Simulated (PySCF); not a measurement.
# C2H3N (acetonitrile) at 6 levels

Aim: a comparison of 6 runs (B3LYP/6-31G*, BLYP/def2-TZVP, PBE0/def2-TZVP, TPSS/def2-TZVP, revPBE/def2-TZVP, CCSD(T)/def2-TZVP) of C2H3N (acetonitrile). The job is set up through a Python script.

The results are computed with PySCF 2.14.0.

2 further runs of the same task are left out: 2 set aside as unsound or not needed.

## 1. The structure to begin with

C2H3N: 6 atoms, total charge 0, spin state singlet. As SMILES, `CC#N`. Geometry: relaxed at PBE0-D4/def2-TZVP.

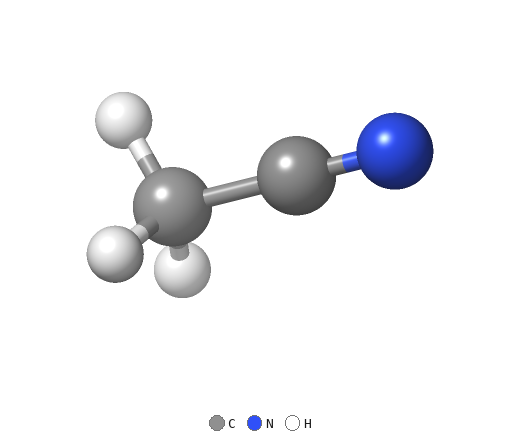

Viewed from a chosen angle; carbon grey, nitrogen blue, hydrogen white.

## 2. The energy at B3LYP/6-31G(d) (spherical functions) (run 1)

start.xyz reads:

```xyz
6

C     -0.280940     0.335300    -0.214270
C      0.554920    -0.662210     0.423280
N      1.217610    -1.453160     0.928690
H      0.116120     0.582760    -1.199830
H     -1.297020    -0.044950    -0.329220
H     -0.310690     1.242250     0.391350
```

input.py reads:

```python
# CC#N
from pyscf import gto, dft

mol = gto.M(
    atom='start.xyz',
    charge=0,
    basis='6-31g*',
    verbose=4,
    max_memory=1860,
)

ks = dft.RKS(mol)
ks.xc = 'b3lyp'
ks.conv_tol = 1e-10
ks.grids.level = 5
ks.kernel()
if not ks.converged:
    ks = ks.newton().run(ks.mo_coeff, ks.mo_occ)

e_tot = ks.e_tot
print('E(%s) = %.9f' % ('B3LYP', e_tot))
```

On the command line:

```bash
$ OMP_NUM_THREADS=1 python input.py
```

Output:

```text
PySCF version 2.14.0

[INPUT] num. atoms = 6
[INPUT] num. electrons = 22
[INPUT] charge = 0
[INPUT] spin (= nelec alpha-beta = 2S) = 0
[INPUT] symmetry False subgroup None
[INPUT] Mole.unit = angstrom
[INPUT] Symbol           X                Y                Z      unit          X                Y                Z       unit  Magmom
[INPUT]  1 C     -0.280940000000   0.335300000000  -0.214270000000 AA   -0.530899657435   0.633625169567  -0.404911616711 Bohr   0.0
[INPUT]  2 C      0.554920000000  -0.662210000000   0.423280000000 AA    1.048646821044  -1.251395536948   0.799883274006 Bohr   0.0
[INPUT]  3 N      1.217610000000  -1.453160000000   0.928690000000 AA    2.300949426532  -2.746074415173   1.754969754622 Bohr   0.0
[INPUT]  4 H      0.116120000000   0.582760000000  -1.199830000000 AA    0.219434997584   1.101256796352  -2.267350096037 Bohr   0.0
[INPUT]  5 H     -1.297020000000  -0.044950000000  -0.329220000000 AA   -2.451012578083  -0.084943189299  -0.622135634729 Bohr   0.0
[INPUT]  6 H     -0.310690000000   1.242250000000   0.391350000000 AA   -0.587119009641   2.347512278241   0.739544318849 Bohr   0.0

nuclear repulsion = 58.755196782608
number of shells = 24
number of NR pGTOs = 93
number of NR cGTOs = 48
basis = 6-31g*
ecp = {}

******** <class 'pyscf.dft.rks.RKS'> ********
method = RKS
initial guess = minao
damping factor = 0
level_shift factor = 0
DIIS = <class 'pyscf.scf.diis.CDIIS'>
diis_start_cycle = 1
diis_space = 8
diis_damp = 0
SCF conv_tol = 1e-10
SCF conv_tol_grad = None
SCF max_cycles = 50
direct_scf = True
direct_scf_tol = 1e-13
XC library pyscf.dft.libxc version 7.0.0
    S. Lehtola, C. Steigemann, M. J.T. Oliveira, and M. A.L. Marques.,  SoftwareX 7, 1–5 (2018)
XC functionals = b3lyp
    P. J. Stephens, F. J. Devlin, C. F. Chabalowski, and M. J. Frisch.,  J. Phys. Chem. 98, 11623 (1994)
radial grids:
    Treutler-Ahlrichs [JCP 102, 346 (1995); DOI:10.1063/1.469408] (M4) radial grids

becke partition: Becke, JCP 88, 2547 (1988); DOI:10.1063/1.454033
pruning grids: <function nwchem_prune>
grids dens level: 5
symmetrized grids: False
atomic radii adjust function: <function treutler_atomic_radii_adjust>
small_rho_cutoff = 0
Set gradient conv threshold to 1e-05
Initial guess from minao.
tot grids = 198696
init E= -132.958826058728
  HOMO = -0.373634034869717  LUMO = -0.0270531582147946  gap/eV = 9.43095
cycle= 1 E= -132.703412866569  delta_E= 0.255  |g|= 0.427  |ddm|= 2.48
  HOMO = -0.233315023456347  LUMO = 0.0734121365671123  gap/eV = 8.34647
cycle= 2 E= -132.535543302154  delta_E= 0.168  |g|= 0.96  |ddm|= 1.29
  HOMO = -0.311629446540163  LUMO = 0.0530050992514646  gap/eV = 9.92221
cycle= 3 E= -132.74846195382  delta_E= -0.213  |g|= 0.0995  |ddm|= 0.867
  HOMO = -0.327630464155178  LUMO = 0.039527242000987  gap/eV = 9.99087
cycle= 4 E= -132.750915593488  delta_E= -0.00245  |g|= 0.0237  |ddm|= 0.109
  HOMO = -0.32878259569994  LUMO = 0.0400168677449187  gap/eV = 10.03554
cycle= 5 E= -132.751044565506  delta_E= -0.000129  |g|= 0.00564  |ddm|= 0.0244
  HOMO = -0.327784711065921  LUMO = 0.0408294463471341  gap/eV = 10.03050
cycle= 6 E= -132.751052665355  delta_E= -8.1e-06  |g|= 0.000545  |ddm|= 0.00538
  HOMO = -0.327849673139355  LUMO = 0.040780301192374  gap/eV = 10.03093
cycle= 7 E= -132.751052728412  delta_E= -6.31e-08  |g|= 0.000113  |ddm|= 0.000565
  HOMO = -0.327852362398056  LUMO = 0.0407758053591353  gap/eV = 10.03088
cycle= 8 E= -132.751052731088  delta_E= -2.68e-09  |g|= 1.9e-05  |ddm|= 9.14e-05
  HOMO = -0.327853351790356  LUMO = 0.0407750832144879  gap/eV = 10.03089
cycle= 9 E= -132.751052731176  delta_E= -8.79e-11  |g|= 1.4e-06  |ddm|= 1.97e-05
  HOMO = -0.32785345777726  LUMO = 0.0407751092262167  gap/eV = 10.03089
Extra cycle  E= -132.751052731175  delta_E= 9.38e-13  |g|= 2.71e-06  |ddm|= 2.91e-06
converged SCF energy = -132.751052731175
E(B3LYP) = -132.751052731
```

It took 5.1 s on 1 thread of Arm Neoverse V2, shared host; peak memory 0.27 GiB.

## 3. The energy at BLYP/def2-TZVP (run 2)

job.py reads:

```python
from pyscf import gto, dft

mol = gto.M(
    atom='''
C     -0.530900     0.633625    -0.404912
C      1.048647    -1.251396     0.799883
N      2.300949    -2.746074     1.754970
H      0.219435     1.101257    -2.267350
H     -2.451013    -0.084943    -0.622136
H     -0.587119     2.347512     0.739544
''',
    charge=0,
    basis='def2-tzvp',
    verbose=3,
    unit='bohr',
    max_memory=1860,
)

mf = dft.RKS(mol)
mf.xc = 'blyp'
mf.conv_tol = 1e-10
mf.grids.level = 5
mf.kernel()
if not mf.converged:
    mf = mf.newton().run(mf.mo_coeff, mf.mo_occ)

etot = mf.e_tot
print('E(%s) = %.9f' % ('BLYP', etot))
```

On the command line:

```bash
$ OMP_NUM_THREADS=1 python job.py
```

Output:

```text
converged SCF energy = -132.761877784375
E(BLYP) = -132.761877784
```

It took 16 s on 1 thread of Arm Neoverse V2, shared host; peak memory 0.57 GiB.

Runs 3 to 4 aren't shown in full; the table further down has their settings and results.

## 4. A single-point energy at revPBE/def2-TZVP (run 5)

run.py reads:

```python
# CC#N
from pyscf import gto, dft

mol = gto.M(
    atom='''
C     -0.280940     0.335300    -0.214270
C      0.554920    -0.662210     0.423280
N      1.217610    -1.453160     0.928690
H      0.116120     0.582760    -1.199830
H     -1.297020    -0.044950    -0.329220
H     -0.310690     1.242250     0.391350
''',
    verbose=4,
    basis='def2-tzvp',
    max_memory=1860,
    charge=0,
)

ks = dft.RKS(mol)
ks.xc = 'revpbe'
ks.conv_tol = 1e-10
ks.grids.level = 5
ks.kernel()
if not ks.converged:
    ks = ks.newton().run(ks.mo_coeff, ks.mo_occ)

e_final = ks.e_tot
print('Final energy', e_final)
```

On the command line:

```bash
$ OMP_NUM_THREADS=1 python run.py
```

Output:

```text
PySCF version 2.14.0

[INPUT] num. atoms = 6
[INPUT] num. electrons = 22
[INPUT] charge = 0
[INPUT] spin (= nelec alpha-beta = 2S) = 0
[INPUT] symmetry False subgroup None
[INPUT] Mole.unit = angstrom
[INPUT] Symbol           X                Y                Z      unit          X                Y                Z       unit  Magmom
[INPUT]  1 C     -0.280940000000   0.335300000000  -0.214270000000 AA   -0.530899657435   0.633625169567  -0.404911616711 Bohr   0.0
[INPUT]  2 C      0.554920000000  -0.662210000000   0.423280000000 AA    1.048646821044  -1.251395536948   0.799883274006 Bohr   0.0
[INPUT]  3 N      1.217610000000  -1.453160000000   0.928690000000 AA    2.300949426532  -2.746074415173   1.754969754622 Bohr   0.0
[INPUT]  4 H      0.116120000000   0.582760000000  -1.199830000000 AA    0.219434997584   1.101256796352  -2.267350096037 Bohr   0.0
[INPUT]  5 H     -1.297020000000  -0.044950000000  -0.329220000000 AA   -2.451012578083  -0.084943189299  -0.622135634729 Bohr   0.0
[INPUT]  6 H     -0.310690000000   1.242250000000   0.391350000000 AA   -0.587119009641   2.347512278241   0.739544318849 Bohr   0.0

nuclear repulsion = 58.755196782608
number of shells = 45
number of NR pGTOs = 162
number of NR cGTOs = 111
basis = def2-tzvp
ecp = {}

******** <class 'pyscf.dft.rks.RKS'> ********
method = RKS
initial guess = minao
damping factor = 0
level_shift factor = 0
DIIS = <class 'pyscf.scf.diis.CDIIS'>
diis_start_cycle = 1
diis_space = 8
diis_damp = 0
SCF conv_tol = 1e-10
SCF conv_tol_grad = None
SCF max_cycles = 50
direct_scf = True
direct_scf_tol = 1e-13
XC library pyscf.dft.libxc version 7.0.0
    S. Lehtola, C. Steigemann, M. J.T. Oliveira, and M. A.L. Marques.,  SoftwareX 7, 1–5 (2018)
XC functionals = revpbe
    Y. Zhang and W. Yang.,  Phys. Rev. Lett. 80, 890 (1998)
    J. P. Perdew, K. Burke, and M. Ernzerhof.,  Phys. Rev. Lett. 77, 3865 (1996)
    J. P. Perdew, K. Burke, and M. Ernzerhof.,  Phys. Rev. Lett. 78, 1396 (1997)
radial grids:
    Treutler-Ahlrichs [JCP 102, 346 (1995); DOI:10.1063/1.469408] (M4) radial grids

becke partition: Becke, JCP 88, 2547 (1988); DOI:10.1063/1.454033
pruning grids: <function nwchem_prune>
grids dens level: 5
symmetrized grids: False
atomic radii adjust function: <function treutler_atomic_radii_adjust>
small_rho_cutoff = 0
Set gradient conv threshold to 1e-05
[... 1 set-up line as earlier in the session ...]
tot grids = 198696
init E= -132.930926758451
  HOMO = -0.362845678365328  LUMO = -0.049349450592011  gap/eV = 8.53067
cycle= 1 E= -132.719224995527  delta_E= 0.212  |g|= 0.454  |ddm|=  1.9
  HOMO = -0.186762388588129  LUMO = 0.0058430258505382  gap/eV = 5.24106
cycle= 2 E= -132.472361928195  delta_E= 0.247  |g|= 1.11  |ddm|= 2.52
  HOMO = -0.279943657181117  LUMO = 0.0116298038023322  gap/eV = 7.93412
cycle= 3 E= -132.75338728756  delta_E= -0.281  |g|= 0.264  |ddm|= 2.04
  HOMO = -0.296809682104967  LUMO = -0.00553869635215505  gap/eV = 7.92589
cycle= 4 E= -132.769596776096  delta_E= -0.0162  |g|= 0.0308  |ddm|= 0.158
  HOMO = -0.29676317263269  LUMO = -0.00495068038401448  gap/eV = 7.94062
cycle= 5 E= -132.76979359188  delta_E= -0.000197  |g|= 0.0105  |ddm|= 0.0315
  HOMO = -0.295168155450556  LUMO = -0.00385569899818959  gap/eV = 7.92702
cycle= 6 E= -132.769817235059  delta_E= -2.36e-05  |g|= 0.00212  |ddm|= 0.0124
  HOMO = -0.295402065475981  LUMO = -0.00405699417579151  gap/eV = 7.92790
cycle= 7 E= -132.769818384964  delta_E= -1.15e-06  |g|= 0.000514  |ddm|= 0.00251
  HOMO = -0.295350353372395  LUMO = -0.00401366313199179  gap/eV = 7.92768
cycle= 8 E= -132.769818457297  delta_E= -7.23e-08  |g|= 2.67e-05  |ddm|= 0.000877
  HOMO = -0.295351593712648  LUMO = -0.00401636168224723  gap/eV = 7.92764
cycle= 9 E= -132.769818457438  delta_E= -1.41e-10  |g|= 3.59e-06  |ddm|= 7.03e-05
  HOMO = -0.295351464545313  LUMO = -0.00401604523275641  gap/eV = 7.92764
cycle= 10 E= -132.769818457441  delta_E= -2.81e-12  |g|= 3.51e-07  |ddm|= 5.61e-06
  HOMO = -0.295351451852265  LUMO = -0.00401606073624204  gap/eV = 7.92764
Extra cycle  E= -132.769818457441  delta_E= -3.69e-13  |g|= 1.14e-06  |ddm|= 9.04e-07
converged SCF energy = -132.769818457441
Final energy -132.76981845744143
```

It took 14 s on 1 thread of Arm Neoverse V2, shared host; peak memory 0.57 GiB.

## 5. A single-point energy at CCSD(T)/def2-TZVP (run 6)

geometry.xyz reads:

```xyz
6

C     -0.280940     0.335300    -0.214270
C      0.554920    -0.662210     0.423280
N      1.217610    -1.453160     0.928690
H      0.116120     0.582760    -1.199830
H     -1.297020    -0.044950    -0.329220
H     -0.310690     1.242250     0.391350
```

job.py reads:

```python
from pyscf import gto, scf, cc

mol = gto.Mole()
mol.atom = 'geometry.xyz'
mol.verbose = 3
mol.spin = 0
mol.basis = 'def2-tzvp'
mol.charge = 0
mol.max_memory = 1860
mol.build()

mf = scf.RHF(mol)
mf.conv_tol = 1e-10
mf.kernel()
if not mf.converged:
    mf = mf.newton().run(mf.mo_coeff, mf.mo_occ)

mycc = cc.CCSD(mf, frozen=3)
mycc.kernel()
e_t = mycc.ccsd_t()
e_final = mycc.e_tot + e_t
print('Final energy', e_final)
```

On the command line:

```bash
$ OMP_NUM_THREADS=1 python job.py
```

Output:

```text
converged SCF energy = -131.977510969304
E(CCSD) = -132.4985430266769  E_corr = -0.5210320573730195
CCSD(T) correction = -0.0242136419147341
Final energy -132.52275666859163
```

Run time: 46 s. Hardware: 1 thread of Arm Neoverse V2, shared host; peak memory 0.89 GiB.

## 6. Overview of the runs

| run | level | integration grid | frozen core orbitals | energy (Eh) | dipole moment (D) of the reference | HOMO energy (eV) | LUMO energy (eV) | wall time |
| --- | --- | --- | --- | --- | --- | --- | --- | --- |
| 1 | B3LYP/6-31G* (spherical functions) | 5 | – | -132.751053 | 3.79 | -8.92 | 1.11 | 5.1 s |
| 2 | BLYP/def2-TZVP | 5 | – | -132.761878 | 3.93 | -7.96 | -0.10 | 16 s |
| 3 | PBE0/def2-TZVP | 5 | – | -132.641417 | 4.02 | -9.47 | 0.85 | 15 s |
| 4 | TPSS/def2-TZVP | 5 | – | -132.827582 | 3.93 | -8.15 | 0.00 | 34 s |
| 5 | revPBE/def2-TZVP | 5 | – | -132.769818 | 3.90 | -8.04 | -0.11 | 14 s |
| 6 | CCSD(T)/def2-TZVP | – | 3 | -132.522757 | 4.21 | -12.61 | 3.24 | 46 s |

## 7. What came out

| quantity | value |
| --- | --- |
| run 6: total energy | -132.52276 Eh |
| run 6: dipole moment (Hartree–Fock density) | 4.21 D |
| run 6: HOMO energy (Hartree–Fock orbitals) | -12.61 eV |
| run 6: LUMO energy (Hartree–Fock orbitals) | 3.24 eV |
| run 6: HOMO–LUMO gap (Hartree–Fock orbitals) | 15.85 eV |
| run 6: correlation energy (3 core orbitals frozen) | -545.2 mEh |
| run 6: (T) correction | -24.21 mEh |
| run 6: T1 diagnostic | 0.013 |

**Reading.** Over runs 1, 2, 3, 4, 5 the dipole moment (its size) runs from 3.79 D (B3LYP/6-31G*) to 4.02 D (PBE0/def2-TZVP). The two ends differ in method and basis. Over runs 1, 2, 3, 4, 5 the HOMO–LUMO gap runs from 7.86 eV (BLYP/def2-TZVP) to 10.33 eV (PBE0/def2-TZVP). Totals of different functionals can't be ranked against each other. All runs together took 2.2 min, the longest 46 s.
